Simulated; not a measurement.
**CeBRh3 (Pm-3m): electron–phonon coupling and resistivity**

Wanted: the electron–phonon coupling λ, α²F(ω) and the phonon-limited resistivity of CeBRh3 (Pm-3m), on meshes from cheap to dear.

Program: an electronic-structure code. Level of theory: DFT PBEsol, scalar-relativistic, plane waves, PAW, the trivalent lanthanide norm-conserving with 4f in the core; PAW set nc+soft_1. Results are calculated unless marked as measured.

**What experiment says.**

For CeRh3B (arc melted polycrystal), “Magnetic Behavior in RRhX (R = rare earths; X=B, C) Compounds” (2009, arxiv:0909.0460) gives, by heat capacity below 10 K, C/T vs T2: Sommerfeld coefficient γ (electronic heat capacity coefficient per formula unit, approximate) 10 mJ/(mol K²).

**1. The structure**

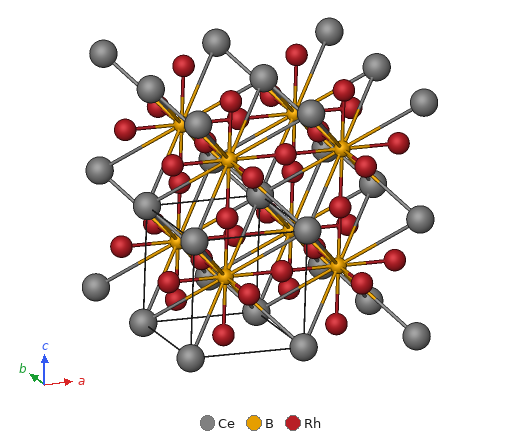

The cell as given, slightly off an axis (cerium grey, boron orange, rhodium red). 2×2×2 cells are drawn. Some periodic images of atoms are drawn too.

**2. Relaxation**

Lattice constant and positions set the bands and the force constants, so the cell is relaxed first.

Input file input.yaml:

```yaml
crystal:
  lattice:
    - [4.213, 0.0, 0.0]
    - [0.0, 4.213, 0.0]
    - [0.0, 0.0, 4.213]
  atoms:
    - { symbol: Ce, position: [0.0, 0.0, 0.0] }
    - { symbol: B, position: [0.5, 0.5, 0.5] }
    - { symbol: Rh, position: [0.0, 0.5, 0.5] }
    - { symbol: Rh, position: [0.5, 0.0, 0.5] }
    - { symbol: Rh, position: [0.5, 0.5, 0.0] }
kpoints:
  mp_grid: { grid: [6, 6, 6] }
hamiltonian:
  xc: pbesol
  pseudopotentials:
    kind: paw
    paw:
      Ce: "pseudopotentials/pbe/nc/lanthanide_3plus/Ce.nc.paw"
      folder: soft_1
    xc_functional: pbe
scf:
  occupations: { method: gaussian, width: 0.1 }
output:
  forces: true
  stress: true
  eigenvalues: true
relax:
  adjacent_minimum: "off"
  f_tol: 0.005
  max_steps: 80
  cell: { stress_tol: 0.05 }
```

Command:

```
$ dft run input.yaml --threads 8 --pin off --max-ram 20480MiB --backend cpu --events-out ev --progress --plain --runs-dir out
```

Numbers of over 12 decimals in the logs are rounded to 6 here.

Log:

```text
Ce: read from a norm-conserving record beside PAW files; such a site has no one-centre terms, and under a hybrid no exact exchange with its core (scaled_semilocal), whatever hamiltonian.pseudopotentials.frozen_core_exchange says
Engine: dft, aarch64-unknown-linux-gnu
Pseudopotentials: kind: paw
Pseudopotential: Ce, nc, valence charge 11, recommended cutoff 653.07327 eV (normal), <dir>
Pseudopotential: B, paw, valence charge 3, recommended cutoff 420 eV (normal), soft_1/B.paw
Pseudopotential: Rh, paw, valence charge 17, recommended cutoff 420 eV (normal), soft_1/Rh.paw
Functional definition: PBEsol
  exchange = pbesol_x
  correlation = pbesol_c
Crystal: 5 atoms, lattice volume = 74.778 Å³
Basis set: ecut = 653.07327 eV, 2897 PW (Γ), exchange–correlation on 72×72×72 points (8 copies of the dense FFT grid, shifted against one another)
Bands: 39, of which v1, the nominal top of the filled ones, is band 33 counted from 1 (32 counted from 0)
Symmetry: 48 space group operations
Space group: Pm-3m (ITA 221), of the structure as read, at distance tolerance 4.2e-5 Å
k-points: 20 of 216
Non-local potential: Ce, projectors of the file, l = 0: 2, l = 1: 2, l = 2: 2, l = 3: 1
Non-local potential: B, projectors of the file, l = 0: 2, l = 1: 2, l = 2: 1
Non-local potential: Rh, projectors of the file, l = 0: 3, l = 1: 2, l = 2: 2, l = 3: 1
PAW form: soft (Blöchl's): semilocal exchange-correlation on the pseudo side does not see the compensation charge
PAW frozen core: B, regenerated for the run's functional, and the local potential with it (the file was generated under x = pbe(κ = 0.804, μ = 0.219515), c = pbe(β = 0.066725))
PAW frozen core: Rh, regenerated for the run's functional, and the local potential with it (the file was generated under x = pbe(κ = 0.804, μ = 0.219515), c = pbe(β = 0.066725))
PAW one-centre angular grid: B, 110 points (default); XC on 64 Gauss nodes
PAW one-centre angular grid: Rh, 590 points (default); XC on 64 Gauss nodes
Initial density: superposition of atomic densities (chi_scale 0.1, normalization cell, long waves kept (reshape's long-wave potential 0.00 eV rms))
Initial wavefunctions: pseudopotential atomic-orbital guess
Functional: x = pbesol(κ = 0.804, μ = 0.123457), c = pbesol(β = 0.046)
SCF iter   1: F=—  HF=-20150.911344 eV  |F-HF|=—  |Δ(HF+E_count)|=         —  Δρ=2.06e-1  dr2=4.74e1  ethr=3.10e-3  ⟨swp⟩=5.3  Hψ=2524  notcnv=0
preconditioner: auto → Kerker (q_TF=auto, 2.665 Å⁻¹)  [metal: Δε(μ)=0.065 eV  Ē_g=7.873 eV  σ=0.100 eV  W_gap=0.32  n_scr=26 (ndim 8)  ℏωp=26.8 eV  f_vac=0.000  D(μ)=3.52/eV (n_scr^D=26)]
SCF iter   2: F=—  HF=-20143.907024 eV  |F-HF|=—  |Δ(HF+E_count)|=    7.00e0  Δρ=7.78e-2  dr2=6.90e0  ethr=3.10e-3  ⟨swp⟩=3.0  Hψ=1705  notcnv=0  defer=25
SCF iter   3: F=—  HF=-20142.728414 eV  |F-HF|=—  |Δ(HF+E_count)|=    1.18e0  Δρ=1.22e-2  dr2=9.67e-2  ethr=3.10e-3  ⟨swp⟩=2.8  Hψ=1335  notcnv=0  defer=23
SCF iter   4: F=—  HF=-20142.711528 eV  |F-HF|=—  |Δ(HF+E_count)|=   1.69e-2  Δρ=1.80e-3  dr2=2.93e-3  ethr=1.49e-4  ⟨swp⟩=2.1  Hψ=1488  notcnv=0  defer=23
SCF iter   5: F=—  HF=-20142.711094 eV  |F-HF|=—  |Δ(HF+E_count)|=   4.34e-4  Δρ=5.73e-4  dr2=3.09e-4  ethr=4.50e-6  ⟨swp⟩=2.4  Hψ=1130  notcnv=0  defer=23
SCF iter   6: F=—  HF=-20142.711035 eV  |F-HF|=—  |Δ(HF+E_count)|=   5.83e-5  Δρ=1.34e-4  dr2=2.48e-5  ethr=4.75e-7  ⟨swp⟩=2.1  Hψ=1062  notcnv=0  defer=23
SCF iter   7: F=—  HF=-20142.711029 eV  |F-HF|=—  |Δ(HF+E_count)|=   6.59e-6  Δρ=4.31e-5  dr2=1.87e-6  ethr=3.81e-8  ⟨swp⟩=2.0  Hψ=1008  notcnv=0  defer=23
SCF iter   8: F=-20142.711028 eV  HF=-20142.711028 eV  |F-HF|=1.25e-8  |Δ(HF+E_count)|=   6.12e-7  Δρ=5.07e-6  dr2=2.34e-8  ethr=1.54e-10  ⟨swp⟩=9.2  Hψ=3603  notcnv=0
SCF 1 converged in 8 iterations: F = -20142.711028 eV  dr2 = 2.34e-8
  greatest PAW one-centre occupation: 0.999 electrons in one spin orbital (limit 2), on the Rh atom at site 2 (counted from 0), in its partial waves of l = 0
relax step   1: F+E_penalty+E_count = -20142.71102813 eV  Δ(F+E_penalty+E_count) = +0.000e0 eV  max|allowed force component| = 3.088e-28 eV/Å  Δτ_max = 0.0000 Å  P = +2.521 GPa  Ω = 74.778 Å³  (8 SCF iters, dr2 threshold 1.00e-7 eV, accepted)
Crystal: 5 atoms, lattice volume = 76.326 Å³
Basis set: ecut = 653.07327 eV, 2945 PW (Γ), exchange–correlation on 72×72×72 points (8 copies of the dense FFT grid, shifted against one another)
Initial density: handed on by an earlier stage of this run
Initial wavefunctions: those handed on with the density
iter 1 solved again at ethr=2.81e-5 eV; its pass at ethr=3.10e-3 eV (dr2=1.82e-2 eV) is discarded
SCF iter   1: F=—  HF=-20142.720034 eV  |F-HF|=—  |Δ(HF+E_count)|=         —  Δρ=4.13e-3  dr2=1.96e-2  ethr=2.81e-5  ⟨swp⟩=1.1  Hψ=3377  notcnv=0
preconditioner: auto → Kerker (q_TF=auto, 2.656 Å⁻¹)  [metal: Δε(μ)=0.103 eV  Ē_g=7.804 eV  σ=0.100 eV  W_gap=0.47  n_scr=26 (ndim 8)  ℏωp=26.5 eV  f_vac=0.000  D(μ)=4.10/eV (n_scr^D=32)]
SCF iter   2: F=—  HF=-20142.716854 eV  |F-HF|=—  |Δ(HF+E_count)|=   3.18e-3  Δρ=1.82e-3  dr2=3.79e-3  ethr=2.81e-5  ⟨swp⟩=1.1  Hψ=790  notcnv=0
SCF iter   3: F=—  HF=-20142.716105 eV  |F-HF|=—  |Δ(HF+E_count)|=   7.49e-4  Δρ=4.00e-4  dr2=1.16e-4  ethr=5.83e-6  ⟨swp⟩=2.0  Hψ=1025  notcnv=0
SCF iter   4: F=—  HF=-20142.716077 eV  |F-HF|=—  |Δ(HF+E_count)|=   2.78e-5  Δρ=6.17e-5  dr2=5.08e-6  ethr=1.78e-7  ⟨swp⟩=2.3  Hψ=1208  notcnv=0
iter 5 did not close the SCF: its close was put off for the readings that it lacked (scf_convergence_deferred on its scf_iter line)
SCF iter   5: F=-20142.716076 eV  HF=-20142.716076 eV  |F-HF|=1.88e-7  |Δ(HF+E_count)|=   7.16e-7  Δρ=1.83e-5  dr2=3.14e-7  ethr=7.82e-9  ⟨swp⟩=2.0  Hψ=978  notcnv=0
SCF iter   6: F=-20142.716076 eV  HF=-20142.716076 eV  |F-HF|=2.98e-9  |Δ(HF+E_count)|=   7.72e-8  Δρ=2.75e-6  dr2=5.89e-9  ethr=4.84e-10  ⟨swp⟩=2.4  Hψ=2642  notcnv=0
SCF 2 converged in 6 iterations: F = -20142.716076 eV  dr2 = 5.89e-9
  greatest PAW one-centre occupation: 0.999 electrons in one spin orbital (limit 2), on the Rh atom at site 4 (counted from 0), in its partial waves of l = 0
relax step   2: F+E_penalty+E_count = -20142.71607604 eV  Δ(F+E_penalty+E_count) = -5.048e-3 eV  max|allowed force component| = 1.620e-29 eV/Å  Δτ_max = 0.0000 Å  P = -1.388 GPa  Ω = 76.326 Å³  energy of the carried Pulay correction = -6.090e-5 eV  (6 SCF iters, dr2 threshold 5.00e-7 eV, accepted)
Crystal: 5 atoms, lattice volume = 75.769 Å³
iter 1 solved again at ethr=3.85e-6 eV; its pass at ethr=3.10e-3 eV (dr2=2.50e-3 eV) is discarded
SCF iter   1: F=—  HF=-20142.719085 eV  |F-HF|=—  |Δ(HF+E_count)|=         —  Δρ=1.49e-3  dr2=2.53e-3  ethr=3.85e-6  ⟨swp⟩=2.5  Hψ=2959  notcnv=0
preconditioner: auto → Kerker (q_TF=auto, 2.659 Å⁻¹)  [metal: Δε(μ)=0.106 eV  Ē_g=7.830 eV  σ=0.100 eV  W_gap=0.48  n_scr=26 (ndim 8)  ℏωp=26.6 eV  f_vac=0.000  D(μ)=4.09/eV (n_scr^D=32)]
SCF iter   2: F=—  HF=-20142.718683 eV  |F-HF|=—  |Δ(HF+E_count)|=   4.03e-4  Δρ=6.57e-4  dr2=4.93e-4  ethr=3.85e-6  ⟨swp⟩=1.1  Hψ=789  notcnv=0
SCF iter   3: F=—  HF=-20142.718588 eV  |F-HF|=—  |Δ(HF+E_count)|=   9.49e-5  Δρ=1.39e-4  dr2=1.46e-5  ethr=7.59e-7  ⟨swp⟩=2.0  Hψ=1012  notcnv=0
iter 4 did not close the SCF: its close was put off for the readings that it lacked (scf_convergence_deferred on its scf_iter line)
SCF iter   4: F=-20142.718583 eV  HF=-20142.718584 eV  |F-HF|=3.14e-7  |Δ(HF+E_count)|=   3.99e-6  Δρ=2.05e-5  dr2=4.97e-7  ethr=2.25e-8  ⟨swp⟩=2.1  Hψ=1110  notcnv=0
iter 5 did not close the SCF: its close was put off for the readings that it lacked (scf_convergence_deferred on its scf_iter line)
SCF iter   5: F=-20142.718584 eV  HF=-20142.718584 eV  |F-HF|=1.90e-8  |Δ(HF+E_count)|=   6.62e-8  Δρ=5.57e-6  dr2=3.11e-8  ethr=7.65e-10  ⟨swp⟩=2.1  Hψ=995  notcnv=0
SCF iter   6: F=-20142.718584 eV  HF=-20142.718584 eV  |F-HF|=2.18e-10  |Δ(HF+E_count)|=   8.01e-9  Δρ=9.42e-7  dr2=5.48e-10  ethr=4.78e-11  ⟨swp⟩=1.9  Hψ=2233  notcnv=0
SCF 3 converged in 6 iterations: F = -20142.718584 eV  dr2 = 5.48e-10
  greatest PAW one-centre occupation: 0.999 electrons in one spin orbital (limit 2), on the Rh atom at site 3 (counted from 0), in its partial waves of l = 0
relax step   3: F+E_penalty+E_count = -20142.71858371 eV  Δ(F+E_penalty+E_count) = -2.508e-3 eV  max|allowed force component| = 3.224e-29 eV/Å  Δτ_max = 0.0000 Å  P = -0.033 GPa  Ω = 75.769 Å³  energy of the carried Pulay correction = -3.913e-5 eV  (6 SCF iters, dr2 threshold 5.00e-7 eV, accepted)
Initial wavefunctions: pseudopotential atomic-orbital guess (no wavefunctions were taken with the density)
iter 1 solved again at ethr=1.45e-7 eV; its pass at ethr=3.10e-3 eV (dr2=9.44e-5 eV) is discarded
SCF iter   1: F=—  HF=-20142.718615 eV  |F-HF|=—  |Δ(HF+E_count)|=         —  Δρ=1.05e-4  dr2=1.14e-7  ethr=1.45e-7  ⟨swp⟩=3.0  Hψ=4557  notcnv=0
preconditioner: auto → Kerker (q_TF=auto, 2.659 Å⁻¹)  [metal: Δε(μ)=0.106 eV  Ē_g=7.833 eV  σ=0.100 eV  W_gap=0.48  n_scr=26 (ndim 8)  ℏωp=26.6 eV  f_vac=0.000  D(μ)=4.06/eV (n_scr^D=32)]
SCF iter   2: F=—  HF=-20142.718620 eV  |F-HF|=—  |Δ(HF+E_count)|=   4.98e-6  Δρ=5.33e-5  dr2=2.94e-8  ethr=1.75e-10  ⟨swp⟩=3.0  Hψ=1614  notcnv=0
SCF iter   3: F=—  HF=-20142.718622 eV  |F-HF|=—  |Δ(HF+E_count)|=   1.36e-6  Δρ=6.81e-7  dr2=9.55e-11  ethr=4.52e-11  ⟨swp⟩=1.0  Hψ=780  notcnv=0
iter 4 did not close the SCF: its close was put off for the readings that it lacked (scf_convergence_deferred on its scf_iter line)
SCF iter   4: F=-20142.718622 eV  HF=-20142.718622 eV  |F-HF|=7.28e-12  |Δ(HF+E_count)|=  1.46e-11  Δρ=1.87e-7  dr2=1.03e-11  ethr=1.00e-12  ⟨swp⟩=1.4  Hψ=825  notcnv=0
iter 5 did not close the SCF: its close was put off for the readings that it lacked (scf_convergence_deferred on its scf_iter line)
SCF iter   5: F=-20142.718622 eV  HF=-20142.718622 eV  |F-HF|=3.64e-12  |Δ(HF+E_count)|=    0.00e0  Δρ=4.66e-8  dr2=1.04e-12  ethr=1.00e-12  ⟨swp⟩=1.0  Hψ=780  notcnv=0
iter 6 did not close the SCF: its close was put off for the readings that it lacked (scf_convergence_deferred on its scf_iter line)
SCF iter   6: F=-20142.718622 eV  HF=-20142.718622 eV  |F-HF|=7.28e-12  |Δ(HF+E_count)|=    0.00e0  Δρ=1.24e-8  dr2=1.04e-13  ethr=1.00e-12  ⟨swp⟩=1.0  Hψ=780  notcnv=0
iter 7 did not close the SCF: its close was put off for the readings that it lacked (scf_convergence_deferred on its scf_iter line)
SCF iter   7: F=-20142.718622 eV  HF=-20142.718622 eV  |F-HF|=3.64e-12  |Δ(HF+E_count)|=    0.00e0  Δρ=5.72e-9  dr2=1.53e-14  ethr=1.00e-12  ⟨swp⟩=1.0  Hψ=780  notcnv=0
SCF iter   8: F=-20142.718622 eV  HF=-20142.718622 eV  |F-HF|=0.00e0  |Δ(HF+E_count)|=  7.28e-12  Δρ=1.95e-9  dr2=2.28e-15  ethr=1.00e-12  ⟨swp⟩=2.0  Hψ=1753  notcnv=0
SCF 4 converged in 8 iterations: F = -20142.718622 eV  dr2 = 2.28e-15
relax step   4: F+E_penalty+E_count = -20142.71862168 eV  Δ(F+E_penalty+E_count) = -3.797e-5 eV  max|allowed force component| = 1.483e-29 eV/Å  Δτ_max = 0.0000 Å  P = -0.033 GPa  Ω = 75.769 Å³  stress off target by 3.28e-2 GPa  SCF on the basis re-selected at this cell (its energy is not comparable with the rows above)  (8 SCF iters)
basis re-selected at this cell: Δ(F+E_penalty+E_count) = -3.797e-5 eV, ΔP = +0.000 GPa vs the last step (what re-selecting the basis moved, of the pressure what is left beyond the Pulay correction that the steps carried, after the strain that the cell walked since its last selection, with what the two solves' SCF thresholds leave and, on support functions, any second-order correction that the steps lacked; it is no m [...]
SCF converged after 8 iterations
Free energy (F): -20142.718622 eV
Harris-Foulkes:  -20142.718622 eV  (|F-HF|=0.00e0)
Internal energy: -20142.698316 eV  (E = F + TS)
E sigma→0 (E₀):  -20142.708469 eV
Entropy (-TS):   -0.020305 eV (-4.061 meV/atom)
Fermi energy:    17.896346 eV
--- Per-component energies (eV) ---
  E_band       = -388.254120
  E_kinetic    = 1893.593914
  E_local      = -5940.432001  (includes V_loc(G=0)·N_el)
  E_nonlocal   = 980.506941
  E_hartree    = 2260.869624
  E_xc         = -856.062066
  E_vxc        = -968.737803  (∫ρ·V_xc dr)
  E_paw        = -10698.210427  (= ΣΔE_a)
  E_vpaw       = -874.923615  (= ΣTr[D̂ρ^β])
  E_aug_tail   = -0.000802  (compensation charges beyond the density's cutoff)
  E_ewald      = -7783.806811
  E_core_change = 0.843312  (= ΣΔE_core)
  E_smearing   = -0.020305  (= −TS)
  E_closure    = 0.000000  (closes the sum)
  Σ components = -20142.718622   (vs F -20142.718622, Δ=0.00e0)
--- Forces (eV/Å), atoms counted from 1 ---
  atom   1  Ce    -0.00000000     0.00000000    -0.00000000
  atom   2  B      0.00000000    -0.00000000    -0.00000000
  atom   3  Rh     0.00000000    -0.00000000     0.00000000
  atom   4  Rh    -0.00000000    -0.00000000     0.00000000
  atom   5  Rh     0.00000000     0.00000000    -0.00000000
  max |Σ_I F_I| component: 1.21e-29 eV/Å
--- Stress (GPa, compression-positive) ---
       -0.032809       0.000000      -0.000000
        0.000000      -0.032809      -0.000000
       -0.000000      -0.000000      -0.032809
  P = ⅓ Tr σ = -0.0328 GPa (-0.328 kbar)
--- Band table (eV; the first three rows and the last of 20) ---
  k-point 0: bands = [... 29 lower, 17.3747, 17.3747, 18.1264, 18.1613, 18.1613, 18.1613, 21.5391, 21.5391, ... 2 higher]
  k-point 1: bands = [... 29 lower, 16.7027, 17.6547, 17.9363, 18.1619, 18.8854, 18.8854, 21.4207, 21.9649, ... 2 higher]
  k-point 2: bands = [... 29 lower, 16.6925, 17.2040, 17.4459, 18.1630, 19.5320, 19.5320, 21.1495, 21.9758, ... 2 higher]
  k-point 19: bands = [... 29 lower, 17.9898, 17.9898, 17.9898, 19.9244, 19.9244, 19.9244, 20.6560, 20.6560, ... 2 higher]
--- Relaxed structure (3 steps of the walk, 3 accepted, 1 SCFs on fresh bases) ---
  F+E_penalty+E_count = -20142.71862168 eV   max|allowed force component| = 1.483e-29 eV/Å   (the final SCF, on the basis selected at the relaxed cell)
  cell:  # Å, volume = 75.7690 Å³
    - [4.231527, 0, 0.0]
    - [0, 4.231527, 0]
    - [0, 0, 4.231527]
  atoms:
    - { symbol: Ce, position: [0, 0, 0] }
    - { symbol: B, position: [0.5, 0.5, 0.5] }
    - { symbol: Rh, position: [0, 0.5, 0.5] }
    - { symbol: Rh, position: [0.5, 0, 0.5] }
    - { symbol: Rh, position: [0.5, 0.5, 0] }
```

The job ended after 4.3 s (8 threads of Arm Neoverse V1, shared host; peak memory 0.59 GiB).

The files freeze the 4f shell of Ce into the core, so its moment is left out.

The steps of the relaxation:

| step | energy less that of the first step (eV) | largest force component (eV/Å) | pressure (GPa) | volume (Å³) |
| --- | --- | --- | --- | --- |
| 1 | 0.0000 | 0.0000 | 2.52 | 74.78 |
| 2 | -0.0050 | 0.0000 | -1.39 | 76.33 |
| 3 | -0.0076 | 0.0000 | -0.03 | 75.77 |
| 4* | -0.0076 | 0.0000 | -0.03 | 75.77 |

Relaxation steps marked * repeat the geometry before them on a plane-wave basis chosen anew for their cell, so energy and pressure can jump there.

Forces are held to the 48 operations that the run works with; a distortion that breaks them can't arise in this run.

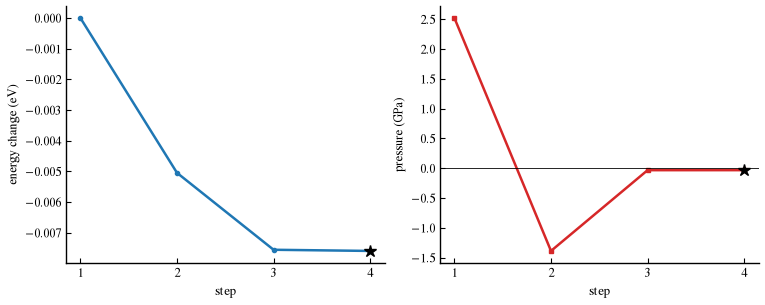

Energy and pressure along the relaxation. Stars mark steps on a basis chosen anew.

```csv
"conventional cell, symmetrised",before,after,change
a (Å),4.213,4.232,+0.4 %
b (Å),4.213,4.232,+0.4 %
c (Å),4.213,4.232,+0.4 %
volume (Å³/atom),14.96,15.15,+1.3 %
```

The relaxed structure:

```xyz
5
Lattice="4.2315 0.0000 0.0000 0.0000 4.2315 0.0000 0.0000 0.0000 4.2315" Properties=species:S:1:pos:R:3 pbc="T T T"
Ce    0.0000    0.0000    0.0000
B     2.1158    2.1158    2.1158
Rh    0.0000    2.1158    2.1158
Rh    2.1158    0.0000    2.1158
Rh    2.1158    2.1158    0.0000
```

Numbers from this step:

- pressure: -0.03281 GPa
- volume per atom: 15.15 Å³/atom
- metallic on mesh: yes
- gap on the k-mesh: 0 eV

The largest force is now zero by symmetry and the largest stress component 0.033 GPa, small enough for phonons.

(Continued in part 2 of 3.)

[Logs are printed without paths, hosts, clocks, repeated set-up lines and the standing remarks that a program may print on its own settings, such as how far it seeks lower states.]

[Hosts, paths, dates, database ids (printed as entryN), source tags and the programs' standing remarks are cut or masked in the printed files.]
